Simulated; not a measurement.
# Optical response of MoSe₂

MoSe₂ in the hexagonal space group P6₃/mmc; a = 3.288 Å and c = 12.900 Å. The run used PBE and spin–orbit coupling, from independent transitions between the bands, on a mesh of 9 × 9 × 2 k-points, with Gaussian lines of 0.17 eV full width.

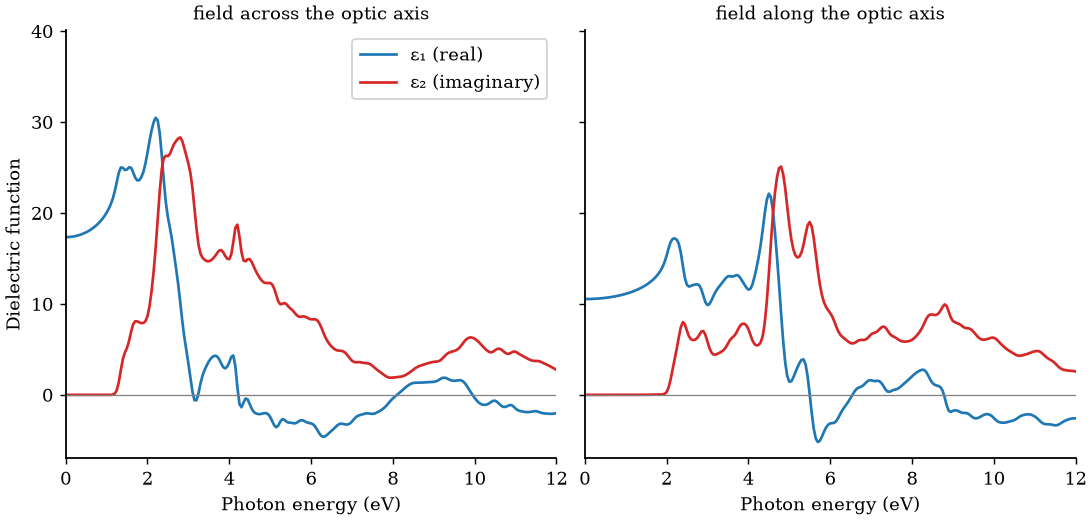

The curve of ε₁ starts from ε∞ = 17.34 with the field across the optic axis, which gives a refractive index of 4.16 for light well below the gap. ε₂ is largest at 2.8 eV, where it reaches 28.3, with further clear peaks at 4.2 and 9.9 eV. ε₁ first turns negative at 3.1 eV. With the field along the optic axis, ε₁ starts from 10.53 (an index of 3.24). ε₂ is largest at 4.8 eV, where it reaches 25.1, with further clear peaks at 2.4, 5.5 and 8.8 eV. ε₁ first turns negative at 5.5 eV. The smallest vertical gap on the mesh is 1.32 eV.

Weak waves in the curves can still stem from the k-mesh. Local fields are left out. The smallest gap of all, 0.93 eV on the mesh, is indirect; the weak absorption that sets in there needs phonons and is missing here. PBE as a rule gives too small gaps, so direct absorption probably starts at a higher energy in the real crystal.

Unless a measurement is named, the values are calculated.

The run (SCF and optical response, PBE, spin-orbit, MoSe2, 6 atoms, k-mesh 8×8×2, cutoff 420 eV, dense mesh 9×9×2) took 28 min on 4 threads of Arm Neoverse V2, shared host.
